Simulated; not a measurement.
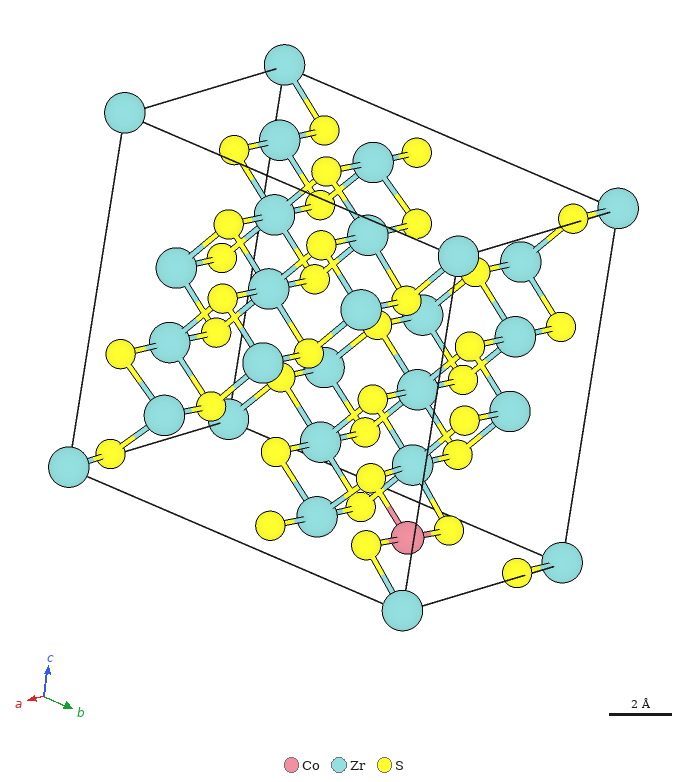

*The input geometry (ball-and-stick view of the cell of the calculation, seen slightly off an axis). An atom can appear more than once, as a periodic image.*

Near neighbours in the periodic cell (some may lie outside the picture): Co has 6 S at 2.36 Å; Zr has 6 S at 2.57 to 2.60 Å; S has 3 Zr at 2.57 to 2.60 Å; S has 1 Co at 2.36 Å and 2 Zr at 2.57 Å.

## Geometry relaxation, with input and output: Zr15CoS32 (part 1 of 5)

- system: Zr15CoS32 (defect cell, 48 atoms in the cell)
- method: DFT PBE, scalar-relativistic, plane waves, PAW, spin-polarised

The structure derives from a Materials Project entry. It belongs to a series of runs on one base structure; here: Co on a Zr site (a), charge +0, atoms relaxed at the host's cell, started again with a moment of 3 μB.

### Input file
```yaml
crystal:
  lattice:
    - [-7.3704166232, -6.3829680322, 6.7579086874]
    - [7.3704166232, -6.3829680322, -6.7579086874]
    - [7.3704166232, 6.3829680322, 6.7579086874]
  atoms:
    - { symbol: Co, position: [0.75, 0.875, 0.125], spin: 3.0 }
    - { symbol: Zr, position: [0.5038222373, 0.5066125118, 0.001915682] }
    - { symbol: Zr, position: [0.75, 0.1206622444, 0.3706622444] }
    - { symbol: Zr, position: [0.5038222373, 0.7519065552, 0.2472097254] }
    - { symbol: Zr, position: [0.25, 0.375, 0.125] }
    - { symbol: Zr, position: [0.75, 0.375, 0.625] }
    - { symbol: Zr, position: [-0.0038222373, -0.0019065552, 0.0027902746] }
    - { symbol: Zr, position: [0.4997095937, -0.000451854, 0.4982537513] }
    - { symbol: Zr, position: [0.25, 0.6236564984, 0.3736564984] }
    - { symbol: Zr, position: [0.75, 0.6293377556, 0.8793377556] }
    - { symbol: Zr, position: [-0.0038222373, 0.2433874882, 0.248084318] }
    - { symbol: Zr, position: [0.4997095937, 0.2514558424, 0.7501614477] }
    - { symbol: Zr, position: [0.25, 0.875, 0.625] }
    - { symbol: Zr, position: [0.0002904063, 0.4985441576, 0.4998385523] }
    - { symbol: Zr, position: [0.25, 0.1263435016, 0.8763435016] }
    - { symbol: Zr, position: [0.0002904063, 0.750451854, 0.7517462487] }
    - { symbol: S, position: [0.0600088016, 0.9171522852, 0.6441344724] }
    - { symbol: S, position: [0.8104288592, 0.541825346, 0.5186035131] }
    - { symbol: S, position: [0.0579001013, 0.165390806, 0.8939656868] }
    - { symbol: S, position: [0.8095250764, 0.7921258093, 0.7687104164] }
    - { symbol: S, position: [0.5605420492, 0.4190812913, 0.6445843467] }
    - { symbol: S, position: [0.0579001013, 0.4139344144, 0.1425092953] }
    - { symbol: S, position: [0.3095893132, 0.0416803571, 0.5179089561] }
    - { symbol: S, position: [0.8003328951, 0.02577046, 0.0245624351] }
    - { symbol: S, position: [0.5740814316, 0.6866638298, 0.9114154463] }
    - { symbol: S, position: [0.0600088016, 0.6658743292, 0.3928565164] }
    - { symbol: S, position: [0.3105862546, 0.2944669375, 0.7695163542] }
    - { symbol: S, position: [0.8095250764, 0.2908146599, 0.2673992671] }
    - { symbol: S, position: [0.5740814316, 0.9126659853, 0.1374176018] }
    - { symbol: S, position: [0.3096374907, 0.5420243841, 0.0176131066] }
    - { symbol: S, position: [0.5605420492, 0.1659577025, 0.3914607579] }
    - { symbol: S, position: [0.3105862546, 0.7910699005, 0.2661193171] }
    - { symbol: S, position: [0.6996671049, 0.72422954, 0.2254375649] }
    - { symbol: S, position: [0.4420998987, 0.3360655856, 0.1074907047] }
    - { symbol: S, position: [0.6904749236, 0.9578741907, 0.4812895836] }
    - { symbol: S, position: [0.4420998987, 0.584609194, 0.3560343132] }
    - { symbol: S, position: [0.1903625093, 0.2079756159, 0.2323868934] }
    - { symbol: S, position: [0.6895711408, 0.208174654, 0.7313964869] }
    - { symbol: S, position: [0.9259185684, 0.8373340147, 0.1125823982] }
    - { symbol: S, position: [0.4399911984, 0.8328477148, 0.6058655276] }
    - { symbol: S, position: [0.1894137454, 0.4555330625, 0.4804836458] }
    - { symbol: S, position: [0.6904749236, 0.4591853401, 0.9826007329] }
    - { symbol: S, position: [0.9259185684, 0.0633361702, 0.3385845537] }
    - { symbol: S, position: [0.4399911984, 0.0841256708, 0.8571434836] }
    - { symbol: S, position: [0.1904106868, 0.7083196429, 0.7320910439] }
    - { symbol: S, position: [0.9394579508, 0.3309187087, 0.6054156533] }
    - { symbol: S, position: [0.1894137454, 0.9589300995, 0.9838806829] }
    - { symbol: S, position: [0.9394579508, 0.5840422975, 0.8585392421] }
  host:
    lattice:
      - [3.6852083116, 0.0, 0.0]
      - [-1.8426041558, 3.1914840161, 0.0]
      - [0.0, 0.0, 6.7579086874]
    atoms:
      - { symbol: Zr, position: [0.0, 0.0, 0.0] }
      - { symbol: S, position: [0.6666666667, 0.3333333333, 0.7856836291] }
      - { symbol: S, position: [0.3333333333, 0.6666666667, 0.2143163709] }
basis:
  ecutwfc: 420
  xc_grid: 2
kpoints:
  mp_grid: { grid: [2, 2, 2], shift: [0.5, 0.5, 0.5] }
hamiltonian:
  xc: pbe
scf:
  occupations: { method: gaussian, width: 0.01 }
output:
  forces: true
  stress: false
  eigenvalues: true
  populations: true
  charged_corrections:
    defect_position: [0.75, 0.875, 0.125]
    epsilon: [[53.0185, 0.0, 0.0], [0.0, 53.0185, 0.0], [0.0, 0.0, 3.7275]]
  write_density: true
  write_potential: true
  elf: true
  volumetric_format: npy
magnetization:
  spin_polarized: true
relax:
  adjacent_minimum: "off"
  f_tol: 0.025
  max_steps: 45
```

Launched with:
```bash
dft run input.yaml --threads 4 --pin off --max-ram 10240MiB --backend cpu --events-out ev --progress --plain --runs-dir out
```

### Output
```
Engine: dft, x86_64-unknown-linux-gnu
Pseudopotentials: kind: paw
Pseudopotential: Co, paw, valence charge 17, recommended cutoff 420 eV (normal), Co.paw
Pseudopotential: Zr, paw, valence charge 12, recommended cutoff 420 eV (normal), Zr.paw
Pseudopotential: S, paw, valence charge 6, recommended cutoff 420 eV (normal), S.paw
Functional definition: PBE
  parameter kappa = 0.804
  parameter beta = 0.06672455060314922
  exchange = pbe_x(kappa = kappa, mu = beta*pi^2/3)
  correlation = pbe_c(beta = beta)
Crystal: 48 atoms, lattice volume = 1271.707 Å³
Basis set: ecut = 420 eV, 24871 PW (Γ), exchange–correlation on 160×160×160 points (8 copies of the dense FFT grid, shifted against one another)
Bands: 244, of which v1, the nominal top of the filled ones, is band 195 counted from 1 (194 counted from 0)
Symmetry: 4 space group operations
Space group: C2/m (ITA 12), of the structure as read, at distance tolerance 1.1e-4 Å
Magnetic group: BNS 12.58 (UNI 65), of the structure as read, at distance tolerance 1.1e-4 Å
k-points: 4 of 8
Non-local potential: Co, projectors of the file, l = 0: 3, l = 1: 2, l = 2: 3, l = 3: 1
Non-local potential: Zr, projectors of the file, l = 0: 3, l = 1: 2, l = 2: 2, l = 3: 2
Non-local potential: S, projectors of the file, l = 0: 2, l = 1: 2, l = 2: 2
PAW form: soft (Blöchl's): semilocal exchange-correlation on the pseudo side does not see the compensation charge
PAW one-centre angular grid: Co, 590 points (default); XC on 64 Gauss nodes
PAW one-centre angular grid: Zr, 590 points (default); XC on 64 Gauss nodes
PAW one-centre angular grid: S, 110 points (default); XC on 64 Gauss nodes
Initial density: superposition of atomic densities (chi_scale 0.1, normalization cell, long waves kept (reshape's long-wave potential 0.30 eV rms))
Starting moments: Σ|m| = 3 μB on 1 of 48 sites
Initial wavefunctions: pseudopotential atomic-orbital guess
Functional: x = pbe(κ = 0.804, μ = 0.2195149727645171), c = pbe(β = 0.06672455060314922)
SCF iter   1: F=—  HF=-96841.391444 eV  |F-HF|=—  |Δ(HF+E_count)|=         —  Δρ=3.60e-2 (↑3.28e-2 ↓3.60e-2)  dr2=1.81e2  dr2_m=1.44e-1  M=2.745 μB ∫|m|=4.189 μB  β_m=0.30  ethr=3.10e-3  ⟨swp⟩=6.4  Hψ=7254  notcnv=0  defer=109
Mixer restart at iter 1: flushing history
preconditioner: auto → Resta (q_TF=auto, 2.240 Å⁻¹)  ε∞=7.5  [insulator: Δε(μ)=0.029 eV  Ē_g=6.620 eV  σ=0.010 eV  W_gap=0.55  n_scr=240 (ndim 8)  ℏωp=16.8 eV  f_vac=0.112  D(μ)=38.82/eV (n_scr^D=280)  ε∞_Penn≈7.5]
spin=Collinear: Resta preconditioning applied to the charge; magnetization (m = ρ↑ − ρ↓) channel mixes plain (no charge-response kernel on spin).
SCF iter   2: F=—  HF=-96823.653870 eV  |F-HF|=—  |Δ(HF+E_count)|=    1.77e1  Δρ=1.96e-2 (↑1.47e-2 ↓1.96e-2)  dr2=3.08e1  dr2_m=3.81e-1  M=2.118 μB ∫|m|=2.956 μB  β_m=0.33  ethr=3.10e-3  ⟨swp⟩=3.9  Hψ=4677  notcnv=0  defer=343
preconditioner: auto → Kerker (q_TF=auto, 2.240 Å⁻¹)  [metal: Δε(μ)=0.005 eV  Ē_g=6.982 eV  σ=0.010 eV  W_gap=0.25  n_scr=240 (ndim 8)  ℏωp=16.8 eV  f_vac=0.101  D(μ)=101.25/eV (n_scr^D=1170)]
spin=Collinear: Kerker preconditioning applied to the charge; magnetization (m = ρ↑ − ρ↓) channel mixes plain (no charge-response kernel on spin).
SCF iter   3: F=—  HF=-96821.028775 eV  |F-HF|=—  |Δ(HF+E_count)|=    2.63e0  Δρ=1.16e-2 (↑1.16e-2 ↓1.13e-2)  dr2=1.43e1  dr2_m=5.29e-1  M=1.897 μB ∫|m|=2.804 μB  β_m=0.44  ethr=3.10e-3  ⟨swp⟩=2.5  Hψ=3883  notcnv=0  defer=332
SCF iter   4: F=—  HF=-96818.899428 eV  |F-HF|=—  |Δ(HF+E_count)|=    2.13e0  Δρ=1.52e-2 (↑5.27e-3 ↓1.52e-2)  dr2=4.38e0  dr2_m=9.79e-1  M=1.000 μB ∫|m|=2.316 μB  β_m=0.48  ethr=3.10e-3  ⟨swp⟩=2.1  Hψ=2920  notcnv=0  defer=334
SCF iter   5: F=—  HF=-96819.156713 eV  |F-HF|=—  |Δ(HF+E_count)|=   2.57e-1  Δρ=6.31e-3 (↑6.04e-3 ↓6.31e-3)  dr2=1.25e0  dr2_m=3.65e-1  M=0.545 μB ∫|m|=1.895 μB  β_m=0.69  ethr=1.12e-3  ⟨swp⟩=3.1  Hψ=3737  notcnv=0  defer=334
SCF iter   6: F=—  HF=-96819.076879 eV  |F-HF|=—  |Δ(HF+E_count)|=   7.98e-2  Δρ=3.83e-3 (↑3.83e-3 ↓2.21e-3)  dr2=3.86e-1  dr2_m=2.36e-2  M=0.366 μB ∫|m|=1.475 μB  β_m=0.85  ethr=3.21e-4  ⟨swp⟩=3.4  Hψ=3254  notcnv=0  defer=343
SCF iter   7: F=—  HF=-96819.298414 eV  |F-HF|=—  |Δ(HF+E_count)|=         —  Δρ=5.38e-3 (↑2.79e-3 ↓5.38e-3)  dr2=1.90e-1  dr2_m=1.20e-1  M=0.281 μB ∫|m|=1.041 μB  β_m=1.00  ethr=9.93e-5  ⟨swp⟩=3.0  Hψ=3744  notcnv=0  defer=336  κ⁻¹=2.8e-4(r=5)
SCF iter   8: F=—  HF=-96819.274821 eV  |F-HF|=—  |Δ(HF+E_count)|=   2.36e-2  Δρ=1.40e-3 (↑1.40e-3 ↓1.13e-3)  dr2=1.58e-2  dr2_m=1.52e-2  M=0.490 μB ∫|m|=0.932 μB  β_m=0.85  ethr=1.29e-5  ⟨swp⟩=3.5  Hψ=4065  notcnv=0  defer=336
SCF iter   9: F=—  HF=-96819.280207 eV  |F-HF|=—  |Δ(HF+E_count)|=   5.39e-3  Δρ=1.66e-3 (↑5.28e-4 ↓1.66e-3)  dr2=6.36e-2  dr2_m=4.46e-3  M=0.573 μB ∫|m|=0.894 μB  β_m=0.88  ethr=4.05e-6  ⟨swp⟩=2.9  Hψ=3905  notcnv=0  defer=341
SCF iter  10: F=—  HF=-96819.281182 eV  |F-HF|=—  |Δ(HF+E_count)|=   9.75e-4  Δρ=1.10e-3 (↑6.66e-4 ↓1.10e-3)  dr2=4.04e-3  dr2_m=8.60e-3  M=0.750 μB ∫|m|=0.947 μB  β_m=0.94  ethr=4.05e-6  ⟨swp⟩=3.0  Hψ=3924  notcnv=0  defer=341
SCF iter  11: F=—  HF=-96819.282848 eV  |F-HF|=—  |Δ(HF+E_count)|=   1.67e-3  Δρ=6.94e-4 (↑1.86e-4 ↓6.94e-4)  dr2=4.12e-3  dr2_m=2.01e-3  M=0.922 μB ∫|m|=1.113 μB  β_m=0.97  ethr=1.04e-6  ⟨swp⟩=2.0  Hψ=3624  notcnv=0  defer=341
SCF iter  12: F=—  HF=-96819.283481 eV  |F-HF|=—  |Δ(HF+E_count)|=   6.32e-4  Δρ=1.44e-4 (↑7.00e-5 ↓1.44e-4)  dr2=4.51e-4  dr2_m=4.47e-5  M=0.995 μB ∫|m|=1.215 μB  β_m=0.94  ethr=1.04e-6  ⟨swp⟩=2.2  Hψ=3560  notcnv=0  defer=341
SCF iter  13: F=—  HF=-96819.283521 eV  |F-HF|=—  |Δ(HF+E_count)|=   4.00e-5  Δρ=1.08e-4 (↑3.75e-5 ↓1.08e-4)  dr2=1.61e-4  dr2_m=3.41e-5  M=0.996 μB ∫|m|=1.220 μB  β_m=0.97  ethr=1.16e-7  ⟨swp⟩=2.1  Hψ=3705  notcnv=0  defer=336
SCF iter  14: F=—  HF=-96819.283558 eV  |F-HF|=—  |Δ(HF+E_count)|=   3.70e-5  Δρ=3.89e-5 (↑1.23e-5 ↓3.89e-5)  dr2=3.77e-5  dr2_m=3.90e-6  M=0.995 μB ∫|m|=1.215 μB  β_m=0.99  ethr=4.15e-8  ⟨swp⟩=2.0  Hψ=3504  notcnv=0  defer=336
SCF iter  15: F=—  HF=-96819.283560 eV  |F-HF|=—  |Δ(HF+E_count)|=   2.09e-6  Δρ=1.03e-5 (↑5.65e-6 ↓1.03e-5)  dr2=5.71e-6  dr2_m=3.42e-7  M=0.994 μB ∫|m|=1.212 μB  β_m=0.99  ethr=9.69e-9  ⟨swp⟩=2.0  Hψ=3501  notcnv=0  defer=336
SCF iter  16: F=—  HF=-96819.283560 eV  |F-HF|=—  |Δ(HF+E_count)|=   6.28e-7  Δρ=2.09e-5 (↑4.77e-6 ↓2.09e-5)  dr2=9.01e-6  dr2_m=8.67e-7  M=0.994 μB ∫|m|=1.212 μB  β_m=0.90  ethr=1.47e-9  ⟨swp⟩=2.1  Hψ=3512  notcnv=0  defer=336
SCF iter  17: F=—  HF=-96819.283560 eV  |F-HF|=—  |Δ(HF+E_count)|=   2.68e-7  Δρ=7.72e-6 (↑2.90e-6 ↓7.72e-6)  dr2=1.38e-6  dr2_m=1.18e-7  M=0.993 μB ∫|m|=1.211 μB  β_m=0.95  ethr=1.47e-9  ⟨swp⟩=2.0  Hψ=3507  notcnv=0  defer=336
SCF iter  18: F=—  HF=-96819.283560 eV  |F-HF|=—  |Δ(HF+E_count)|=   1.28e-7  Δρ=2.12e-5 (↑1.84e-6 ↓2.12e-5)  dr2=7.57e-6  dr2_m=1.13e-6  M=0.994 μB ∫|m|=1.212 μB  β_m=0.97  ethr=3.56e-10  ⟨swp⟩=16.9  Hψ=16962  notcnv=0
SCF iter  19: F=-96819.283558 eV  HF=-96819.283560 eV  |F-HF|=1.84e-6  |Δ(HF+E_count)|=   6.93e-8  Δρ=1.02e-5 (↑2.05e-6 ↓1.02e-5)  dr2=1.99e-6  dr2_m=2.07e-7  M=0.994 μB ∫|m|=1.212 μB  ethr=3.56e-10  ⟨swp⟩=8.0  Hψ=10826  notcnv=0
SCF 1 converged in 19 iterations: F = -96819.283558 eV  dr2 = 1.99e-6
  greatest PAW one-centre occupation: 1.000 electrons in one spin orbital (limit 2), on the Co atom at site 0 (counted from 0), in its partial waves of l = 1
relax step   1: F+E_penalty+E_count = -96819.28355840 eV  Δ(F+E_penalty+E_count) = +0.000e0 eV  max|allowed force component| = 3.715e-2 eV/Å  Δτ_max = 0.0000 Å  (19 SCF iters, dr2 threshold 1.56e-5 eV, accepted)
Initial density: handed on by an earlier stage of this run
Starting moments: Σ|m| = 3 μB on 1 of 48 sites; this step starts from the density that it was given
Initial wavefunctions: those handed on with the density
iter 1 solved again at ethr=1.08e-6 eV; its pass at ethr=3.10e-3 eV (dr2=4.20e-3 eV) is discarded
```

Run time: the PBE relaxation behind this (48 atoms in its input) took 5.5 min on 4 threads of virtual AMD Turin (Zen 5), with a peak memory of 6.6 GiB. The machine was shared, and the program was a development build.
